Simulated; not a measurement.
# GaSb: electron bands

GaSb (space group F4̄3m, No. 216), a = 6.118 Å. The plot shows bands computed with PBE (a plane-wave cutoff of 420 eV and 6 × 6 × 6 k-points). Dots are the computed points. Zero is the top of the valence band.

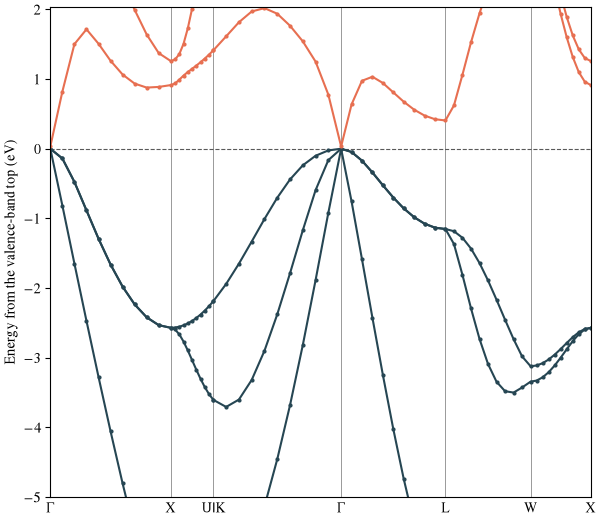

Both band edges lie at Γ on this path. The smallest gap on the path, 0.03 eV, is a vertical one to within 0.01 eV. Spin–orbit coupling is left out; with Sb in the crystal it would split and shift some of these bands, gaps included.

| point | highest filled (eV) | lowest empty (eV) | difference (eV) |
| --- | --- | --- | --- |
| Γ | 0.00 | 0.03 | 0.03 |
| X | −2.57 | 0.91 | 3.48 |
| U | −2.19 | 1.41 | 3.60 |
| K | −2.19 | 1.41 | 3.60 |
| L | −1.15 | 0.41 | 1.56 |
| W | −3.12 | 3.69 | 6.81 |

Some of these levels lie outside the frame of the plot.

The run (SCF and bands, PBE, GaSb, 2 atoms, k-mesh 6×6×6, cutoff 420 eV) took 6.3 s on 1 × NVIDIA H100 80GB HBM3 (shared by up to 6 runs) with 3 threads of AMD EPYC 7R13 (Zen 3), shared host.
